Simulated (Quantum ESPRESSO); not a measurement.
# The band structure of ZrS₂

ZrS₂ (space group P3̄m1, No. 164); a = 3.691 Å and c = 6.041 Å. The bands below were taken from a PBE calculation by Quantum ESPRESSO (a plane-wave cutoff of 789 eV). Dots are the computed points. Zero is the top of the valence band.

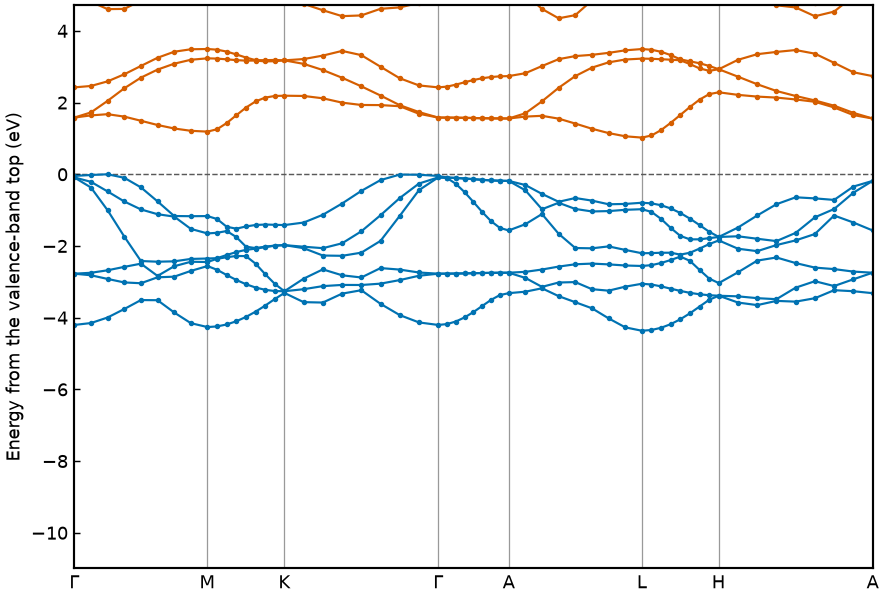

Along this path the valence-band top lies between Γ and M (about 25 % of the way from Γ) and the conduction-band bottom at L. That makes an indirect gap of 1.02 eV. Vertical transitions start at 1.63 eV, at Γ. Another maximum, between Γ and K (about 25 % of the way from Γ), lies only 8 meV lower. The uppermost set of filled bands, six in number, spans 4.4 eV on these lines. Gaps from PBE tend to fall short of measured ones, often by a third or more.

| point | highest filled (eV) | lowest empty (eV) | difference (eV) |
| --- | --- | --- | --- |
| Γ | −0.05 | 1.58 | 1.63 |
| M | −1.17 | 1.19 | 2.36 |
| K | −1.42 | 2.19 | 3.61 |
| A | −0.18 | 1.56 | 1.74 |
| L | −0.79 | 1.02 | 1.82 |
| H | −1.75 | 2.29 | 4.04 |

Measured cost of this study's runs, whether or not they are used above (Quantum ESPRESSO's pw.x, PBE, ZrS2, 3 atoms, cutoff 58 Ry), all on 4 MPI ranks of Arm Neoverse V1, shared host:

| run | k-mesh | wall time |
| --- | --- | --- |
| SCF | 6×6×4 | 8.9 s |
| bands at fixed density | – | 8.2 s |

Each time is that of one step. Some steps read the files of earlier runs, which need not all be listed here.

[This study's Quantum ESPRESSO runs used version 7.5.]
